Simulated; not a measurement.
# K₂MgCl₄ seen along its three axes

K₂MgCl₄ (space group I4/mmm, No. 139); a = 4.920 Å and c = 15.464 Å. This is the relaxed structure, by PBEsol.

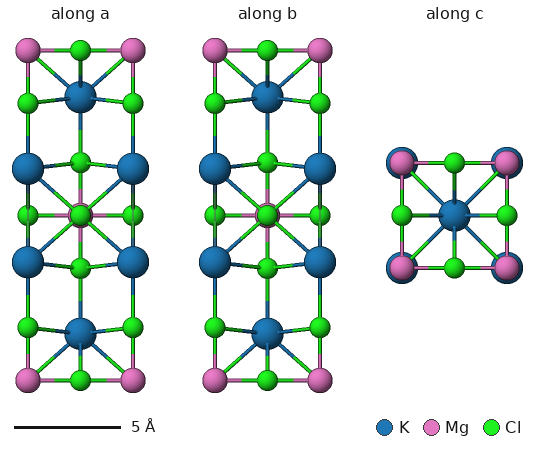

Down c the outline of the cell is a square, 4.92 Å on a side. The other two views show the cell's height c = 15.46 Å.

Atoms that lie behind one another merge in such a view: the 41 balls drawn show at 21 places down a, 21 places down b and 9 places down c.

The run says nothing on whether this crystal structure is the stable one.

Measured cost: 89 s on 1 thread of Arm Neoverse V1, shared host (cell relaxation, PBEsol, K2MgCl4, 7 atoms, k-mesh 8×8×8, cutoff 420 eV).
